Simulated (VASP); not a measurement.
# MnS (Browneite): accuracy against cost in the precision settings and k-mesh, part 3 of 3

How sensitive are energy and pressure of MnS (Browneite) to the precision settings and k-mesh? The series runs use LDA. The start is a cell from a database of measured crystal structures.

VASP 6.6.1; LDA, spin-polarised from a ferromagnetic start (one magnetic atom a cell); plane waves and PAW (Mn_pv, S).

Still holding for the runs below: The cell holds one magnetic atom, so no antiferromagnetic order fits into it.

So far. Step 11 (K-mesh: 2 2 2): The series starts at -7.2699 eV an atom and -10.50 GPa, after 16 cycles in 3.4 s. Step 12 (K-mesh: 3 3 3): Against the run before the energy moves by -127.13 meV an atom and the pressure by +4.45 GPa, after 16 cycles in 4.4 s.

### 13. K-mesh: 4 4 4

The input, INCAR:

```
SYSTEM = MnS
PREC = Accurate
ENCUT = 400
EDIFF = 1E-06
NELM = 100
ISMEAR = -1
SIGMA = 0.05
LREAL = .FALSE.
ALGO = Normal
GGA = CA
NBANDS = 19
ISPIN = 2
MAGMOM = 4 0
LMAXMIX = 4
LORBIT = 11
LWAVE = .FALSE.
LCHARG = .FALSE.
KPAR = 2
ISIF = 2
```

The input, POSCAR:

```
MnS
1.0
    0.0000000000      2.8000000000      2.8000000000
    2.8000000000      0.0000000000      2.8000000000
    2.8000000000      2.8000000000      0.0000000000
Mn S
1 1
Direct
    0.0000000000      0.0000000000      0.0000000000
    0.2500000000      0.2500000000      0.2500000000
```

The input, KPOINTS:

```
Automatic mesh
0
Gamma
4 4 4
0 0 0
```

Potentials, in the order of the species: Mn_pv and S (PBE family, release 64).

On the command line:

```bash
$ mpirun -np 2 vasp_std
```

The program printed:

```text
[... set-up lines as in an earlier step ...]
 entering main loop
       N       E                     dE             d eps       ncg     rms          rms(c)
DAV:   1     0.126724163775E+03    0.12672E+03   -0.90127E+03   624   0.802E+02
DAV:   2    -0.975155984220E+01   -0.13648E+03   -0.13021E+03   634   0.248E+02
DAV:   3    -0.161540753923E+02   -0.64025E+01   -0.63264E+01   712   0.600E+01
DAV:   4    -0.162339149881E+02   -0.79840E-01   -0.79800E-01   689   0.701E+00
[...]
DAV:  13    -0.148593142850E+02   -0.47305E-05   -0.18397E-05   674   0.350E-02    0.527E-02
DAV:  14    -0.148593194624E+02   -0.51774E-05   -0.15077E-05   711   0.265E-02    0.217E-02
DAV:  15    -0.148593189567E+02    0.50569E-06   -0.19730E-06   624   0.966E-03
   1 F= -.14859319E+02 E0= -.14850487E+02  d E =-.176640E-01  mag=     4.6108
```

The job ended after 6.6 s (2 MPI ranks of Intel Xeon Platinum 8259CL at 2.50GHz (Skylake/Cascade Lake), shared host; peak memory 0.28 GiB).

Parts of OUTCAR (step 13):

```text
  Total       -2.0069013     -2.0069013     -2.0069013     -0.0000000     -0.0000000      0.0000000
  in kB      -73.2373291    -73.2373291    -73.2373291     -0.0000000     -0.0000000      0.0000000
  external PRESSURE =     -73.2373291 kB  Pullay stress =       0.0000000 kB

  FREE ENERGIE OF THE ION-ELECTRON SYSTEM (eV)
  ---------------------------------------------------
  free  energy   TOTEN  =       -14.8593189567 eV

  energy  without entropy=      -14.8416549790  energy(sigma->0) =      -14.85048697

 magnetization (x)
# of ion       s       p       d       tot
------------------------------------------
    1        0.041   0.055   3.998   4.094
    2        0.009   0.062   0.000   0.071
--------------------------------------------------
tot          0.049   0.117   3.998   4.165

[... 2 parts as in an earlier step ...]

[... 2 further parts left out ...]
[key lines of the parts left out:]
E-fermi :   4.0459
```

Against the run before the energy moves by -28.24 meV an atom and the pressure by -1.27 GPa, after 15 cycles in 6.6 s.

### 14. K-mesh: 5 5 5

INCAR is that of step 13.

POSCAR is that of step 13.

The input, KPOINTS:

```
Automatic mesh
0
Gamma
5 5 5
0 0 0
```

On the command line:

```bash
$ mpirun -np 2 vasp_std
```

The program printed:

```text
[... set-up lines as in an earlier step ...]
 entering main loop
       N       E                     dE             d eps       ncg     rms          rms(c)
DAV:   1     0.121030050084E+03    0.12103E+03   -0.91869E+03   808   0.811E+02
DAV:   2    -0.953677767182E+01   -0.13057E+03   -0.12398E+03   795   0.244E+02
DAV:   3    -0.161688933068E+02   -0.66321E+01   -0.65528E+01   885   0.613E+01
DAV:   4    -0.162572127701E+02   -0.88319E-01   -0.88278E-01   838   0.737E+00
[...]
DAV:  13    -0.148727807733E+02    0.85442E-06   -0.13062E-05   879   0.430E-02    0.546E-02
DAV:  14    -0.148727894584E+02   -0.86850E-05   -0.10732E-05   836   0.371E-02    0.154E-02
DAV:  15    -0.148727898932E+02   -0.43485E-06   -0.21742E-06   797   0.120E-02
   1 F= -.14872790E+02 E0= -.14866673E+02  d E =-.122344E-01  mag=     4.6282
```

The job ended after 7 s (2 MPI ranks; peak memory 0.28 GiB; 13 s of CPU time).

OUTCAR, selected parts (step 14):

```text
  Total       -1.9988600     -1.9988600     -1.9988600      0.0000000      0.0000000      0.0000000
  in kB      -72.9438804    -72.9438804    -72.9438804      0.0000000      0.0000000      0.0000000
  external PRESSURE =     -72.9438804 kB  Pullay stress =       0.0000000 kB

 POSITION                                       TOTAL-FORCE (eV/Angst)
 -----------------------------------------------------------------------------------
      0.00000      0.00000      0.00000         0.000000     -0.000000      0.000000
      1.40000      1.40000      1.40000        -0.000000      0.000000     -0.000000
 -----------------------------------------------------------------------------------
    total drift:                                0.000001      0.000001      0.000000

  FREE ENERGIE OF THE ION-ELECTRON SYSTEM (eV)
  ---------------------------------------------------
  free  energy   TOTEN  =       -14.8727898932 eV

  energy  without entropy=      -14.8605555222  energy(sigma->0) =      -14.86667271

 magnetization (x)
# of ion       s       p       d       tot
------------------------------------------
    1        0.042   0.056   4.008   4.106
    2        0.010   0.059   0.000   0.069
--------------------------------------------------
tot          0.052   0.115   4.008   4.175

[... 1 part as in an earlier step ...]

[... 2 further parts left out ...]
[key lines of the parts left out:]
E-fermi :   3.9816
```

Against the run before the energy moves by -8.09 meV an atom and the pressure by +0.03 GPa, after 15 cycles in 7 s.

### 15. K-mesh: 6 6 6

INCAR is that of step 14.

POSCAR is that of step 14.

The input, KPOINTS:

```
Automatic mesh
0
Gamma
6 6 6
0 0 0
```

On the command line:

```bash
$ mpirun -np 2 vasp_std
```

The program printed:

```text
[... set-up lines as in an earlier step ...]
 entering main loop
       N       E                     dE             d eps       ncg     rms          rms(c)
[... 15 cycles as in an earlier step ...]
   1 F= -.14872050E+02 E0= -.14866210E+02  d E =-.116803E-01  mag=     4.6872
```

It took 11 s on 2 MPI ranks; peak memory 0.28 GiB; 20 s of CPU time.

Parts of OUTCAR (step 15):

```text
[... 7 parts as in an earlier step ...]

[... 1 further part left out ...]
[key lines of the parts left out:]
E-fermi :   3.9674
```

Against the run before the energy moves by +0.23 meV an atom and the pressure by +0.54 GPa, after 15 cycles in 11 s.

### 16. K-mesh: 8 8 8

INCAR is that of step 15.

POSCAR is that of step 15.

The input, KPOINTS:

```
Automatic mesh
0
Gamma
8 8 8
0 0 0
```

On the command line:

```bash
$ mpirun -np 2 vasp_std
```

The program printed:

```text
[... set-up lines as in an earlier step ...]
 entering main loop
       N       E                     dE             d eps       ncg     rms          rms(c)
DAV:   1     0.126487951811E+03    0.12649E+03   -0.90162E+03  2292   0.809E+02
DAV:   2    -0.942318761460E+01   -0.13591E+03   -0.12880E+03  2333   0.250E+02
DAV:   3    -0.161646656428E+02   -0.67415E+01   -0.66680E+01  2575   0.615E+01
DAV:   4    -0.162502183655E+02   -0.85553E-01   -0.85506E-01  2456   0.721E+00
[...]
DAV:  14    -0.148660428313E+02   -0.53756E-05   -0.18774E-05  2531   0.418E-02    0.235E-02
DAV:  15    -0.148660444586E+02   -0.16273E-05   -0.35400E-06  2432   0.180E-02    0.512E-03
DAV:  16    -0.148660444532E+02    0.54338E-08   -0.71069E-07  1237   0.483E-03
   1 F= -.14866044E+02 E0= -.14859542E+02  d E =-.130046E-01  mag=     4.6961
```

Wall time 18 s (2 MPI ranks); peak memory 0.3 GiB; 35 s of CPU time.

From OUTCAR (step 16):

```text
  Total       -1.8210401     -1.8210401     -1.8210401      0.0000000     -0.0000000      0.0000000
  in kB      -66.4547474    -66.4547474    -66.4547474      0.0000000     -0.0000000      0.0000000
  external PRESSURE =     -66.4547474 kB  Pullay stress =       0.0000000 kB

  FREE ENERGIE OF THE ION-ELECTRON SYSTEM (eV)
  ---------------------------------------------------
  free  energy   TOTEN  =       -14.8660444532 eV

  energy  without entropy=      -14.8530398396  energy(sigma->0) =      -14.85954215

 magnetization (x)
# of ion       s       p       d       tot
------------------------------------------
    1        0.043   0.057   4.045   4.145
    2        0.010   0.069   0.000   0.079
--------------------------------------------------
tot          0.053   0.126   4.045   4.224

[... 2 parts as in an earlier step ...]

[... 2 further parts left out ...]
[key lines of the parts left out:]
E-fermi :   3.9614
```

Against the run before the energy moves by +3.33 meV an atom and the pressure by +0.11 GPa, after 16 cycles in 18 s.

### 17. K-mesh: 10 10 10

INCAR is that of step 16.

POSCAR is that of step 16.

The input, KPOINTS:

```
Automatic mesh
0
Gamma
10 10 10
0 0 0
```

On the command line:

```bash
$ mpirun -np 2 vasp_std
```

The program printed:

```text
[... set-up lines as in an earlier step ...]
 entering main loop
       N       E                     dE             d eps       ncg     rms          rms(c)
DAV:   1     0.122263204835E+03    0.12226E+03   -0.90736E+03  3796   0.806E+02
DAV:   2    -0.969365252732E+01   -0.13196E+03   -0.12495E+03  3770   0.246E+02
DAV:   3    -0.161660126383E+02   -0.64724E+01   -0.64093E+01  4100   0.608E+01
DAV:   4    -0.162505752759E+02   -0.84563E-01   -0.84513E-01  4003   0.717E+00
[...]
DAV:  13    -0.148664416640E+02    0.33348E-05   -0.20935E-05  4085   0.596E-02    0.571E-02
DAV:  14    -0.148664502963E+02   -0.86323E-05   -0.11845E-05  3991   0.400E-02    0.148E-02
DAV:  15    -0.148664509887E+02   -0.69242E-06   -0.19427E-06  3756   0.115E-02
   1 F= -.14866451E+02 E0= -.14859762E+02  d E =-.133786E-01  mag=     4.6701
```

It took 27 s on 2 MPI ranks; peak memory 0.33 GiB; 52 s of CPU time.

OUTCAR, selected parts (step 17):

```text
  Total       -1.8916367     -1.8916367     -1.8916367      0.0000000      0.0000000      0.0000000
  in kB      -69.0310087    -69.0310087    -69.0310087      0.0000000      0.0000000      0.0000000
  external PRESSURE =     -69.0310087 kB  Pullay stress =       0.0000000 kB

 POSITION                                       TOTAL-FORCE (eV/Angst)
 -----------------------------------------------------------------------------------
      0.00000      0.00000      0.00000        -0.000000      0.000000     -0.000000
      1.40000      1.40000      1.40000         0.000000     -0.000000      0.000000
 -----------------------------------------------------------------------------------
    total drift:                                0.000001      0.000001      0.000000

  FREE ENERGIE OF THE ION-ELECTRON SYSTEM (eV)
  ---------------------------------------------------
  free  energy   TOTEN  =       -14.8664509887 eV

  energy  without entropy=      -14.8530723394  energy(sigma->0) =      -14.85976166

 magnetization (x)
# of ion       s       p       d       tot
------------------------------------------
    1        0.042   0.057   4.030   4.129
    2        0.010   0.066   0.000   0.076
--------------------------------------------------
tot          0.052   0.123   4.030   4.205

[... 1 part as in an earlier step ...]

[... 2 further parts left out ...]
[key lines of the parts left out:]
E-fermi :   3.9650
```

Against the run before the energy moves by -0.11 meV an atom and the pressure by -0.26 GPa, after 15 cycles in 27 s.

### 18. K-mesh: 13 13 13

INCAR is that of step 17.

POSCAR is that of step 17.

The input, KPOINTS:

```
Automatic mesh
0
Gamma
13 13 13
0 0 0
```

On the command line:

```bash
$ mpirun -np 2 vasp_std
```

The program printed:

```text
[... set-up lines as in an earlier step ...]
 entering main loop
       N       E                     dE             d eps       ncg     rms          rms(c)
DAV:   1     0.123692130900E+03    0.12369E+03   -0.90213E+03  6720   0.804E+02
DAV:   2    -0.961799954253E+01   -0.13331E+03   -0.12654E+03  6795   0.248E+02
DAV:   3    -0.161661977787E+02   -0.65482E+01   -0.64746E+01  7443   0.613E+01
DAV:   4    -0.162501833831E+02   -0.83986E-01   -0.83938E-01  7148   0.719E+00
[...]
DAV:  13    -0.148671241901E+02    0.39795E-05   -0.18475E-05  7311   0.555E-02    0.557E-02
DAV:  14    -0.148671332605E+02   -0.90704E-05   -0.11216E-05  7089   0.384E-02    0.165E-02
DAV:  15    -0.148671338933E+02   -0.63282E-06   -0.22816E-06  6906   0.132E-02
   1 F= -.14867134E+02 E0= -.14860906E+02  d E =-.124553E-01  mag=     4.6808
```

The job ended after 46 s (2 MPI ranks; peak memory 0.38 GiB).

Parts of OUTCAR (step 18):

```text
  Total       -1.8703706     -1.8703706     -1.8703706      0.0000000      0.0000000      0.0000000
  in kB      -68.2549526    -68.2549526    -68.2549526      0.0000000      0.0000000      0.0000000
  external PRESSURE =     -68.2549526 kB  Pullay stress =       0.0000000 kB

 POSITION                                       TOTAL-FORCE (eV/Angst)
 -----------------------------------------------------------------------------------
      0.00000      0.00000      0.00000         0.000000      0.000000     -0.000000
      1.40000      1.40000      1.40000        -0.000000     -0.000000      0.000000
 -----------------------------------------------------------------------------------
    total drift:                                0.000001      0.000001      0.000000

  FREE ENERGIE OF THE ION-ELECTRON SYSTEM (eV)
  ---------------------------------------------------
  free  energy   TOTEN  =       -14.8671338933 eV

  energy  without entropy=      -14.8546785976  energy(sigma->0) =      -14.86090625

 magnetization (x)
# of ion       s       p       d       tot
------------------------------------------
    1        0.042   0.057   4.037   4.136
    2        0.010   0.067   0.000   0.077
--------------------------------------------------
tot          0.052   0.124   4.037   4.213

[... 1 part as in an earlier step ...]

[... 2 further parts left out ...]
[key lines of the parts left out:]
E-fermi :   3.9638
```

Against the run before the energy moves by -0.57 meV an atom and the pressure by +0.08 GPa, after 15 cycles in 46 s.

### 19. The k-mesh series as a table

This step: convergence of LDA results with the mesh; plane waves and PAW (VASP 6.6.1).

No new run; the numbers come from the runs before.

Differences are taken from the run with 13 13 13. Results of the series, by row:

| setting | status | energy less the reference (meV/atom) | pressure (GPa) | moment (μB) | SCF cycles | wall time (s) |
| --- | --- | --- | --- | --- | --- | --- |
| 2 2 2 | converged | 160.6 | -10.5 | 4.25 | 16 | 3.4 |
| 3 3 3 | converged | 33.45 | -6.056 | 4.733 | 16 | 4.4 |
| 4 4 4 | converged | 5.21 | -7.324 | 4.612 | 15 | 6.6 |
| 5 5 5 | converged | -2.883 | -7.294 | 4.629 | 15 | 7 |
| 6 6 6 | converged | -2.652 | -6.757 | 4.688 | 15 | 10.8 |
| 8 8 8 | converged | 0.6821 | -6.645 | 4.696 | 16 | 18.2 |
| 10 10 10 | converged | 0.5723 | -6.903 | 4.671 | 15 | 27 |
| 13 13 13 | converged | 0 | -6.825 | 4.681 | 15 | 46 |

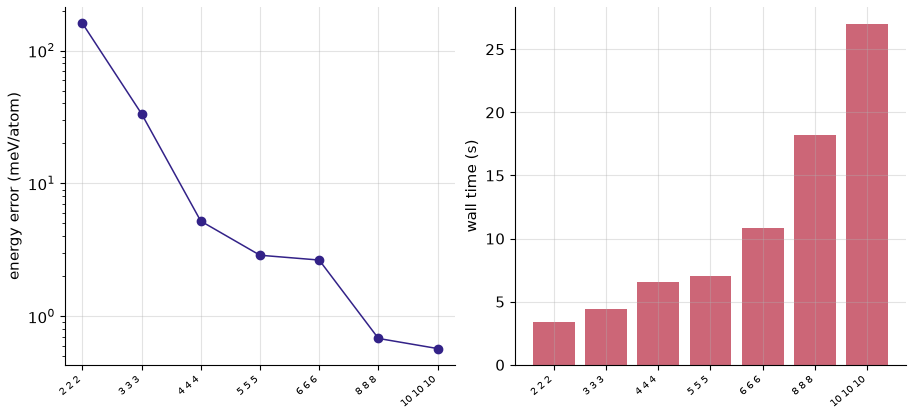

The energy error in size, against the reference run (errors under 0.01 are drawn at 0.01), and the wall time by setting.

### 20. Outcome

```yaml
spread_of_the_pressure_over_the_precision_settings: 0.155 GPa
spread_of_the_energy_over_the_precision_settings: 0.730 meV/atom
k_mesh_from_which_the_energy_stays_within_10_mev_atom_of_the_reference: 4 4 4
k_mesh_from_which_the_energy_stays_within_1_mev_atom_of_the_reference: 8 8 8
k_mesh_from_which_the_pressure_stays_within_0p2_gpa_of_the_reference: 6 6 6
spread_of_the_pressure_over_the_k_mesh: 4.45 GPa
spread_of_the_energy_over_the_k_mesh: 163 meV/atom
```

Among the precision settings, PREC = Single moves the energy most against PREC = Accurate (-0.6 meV an atom), and PREC = Low the pressure (-0.12 GPa). The fastest converged run is PREC = Low, at 4.8 s against 11 s; on a shared host such times are rough. LREAL = Auto is slower here: projection in real space pays only in large cells. LASPH acts on gradient terms inside the spheres, which LDA lacks, so this test can't show its weight. From 8 8 8 on, the energy stays within 1 meV an atom of the reference, at 40 % of its time. The pressure holds within 0.2 GPa from 6 6 6 on. The energy swings above and below the reference, since the sum over k-points is not variational. A metal's Fermi surface slows this convergence. Differences are taken from the run with 13 13 13, which is itself not the exact limit. Forces vanish by symmetry in this cell, so the series can't test them. The runs at 2 2 2; 3 3 3 are over 30 meV an atom or 2 GPa off and describe the material poorly.

[Lines on the potential files, build, host, timing and source positions are cut from VASP's logs without a mark.]

[Logs are printed without paths, hosts, clocks, repeated set-up lines and the standing remarks that a program may print on its own settings, such as how far it seeks lower states.]

[Hosts, paths, dates, database ids (printed as entryN), source tags and the programs' standing remarks are cut or masked in the printed files.]

[A measured line is paired with the nearest computed mode of its activity, which favours agreement.]

[In band tables of VASP the shares of atoms and orbitals are scaled to a sum of 1 inside the atoms' spheres.]
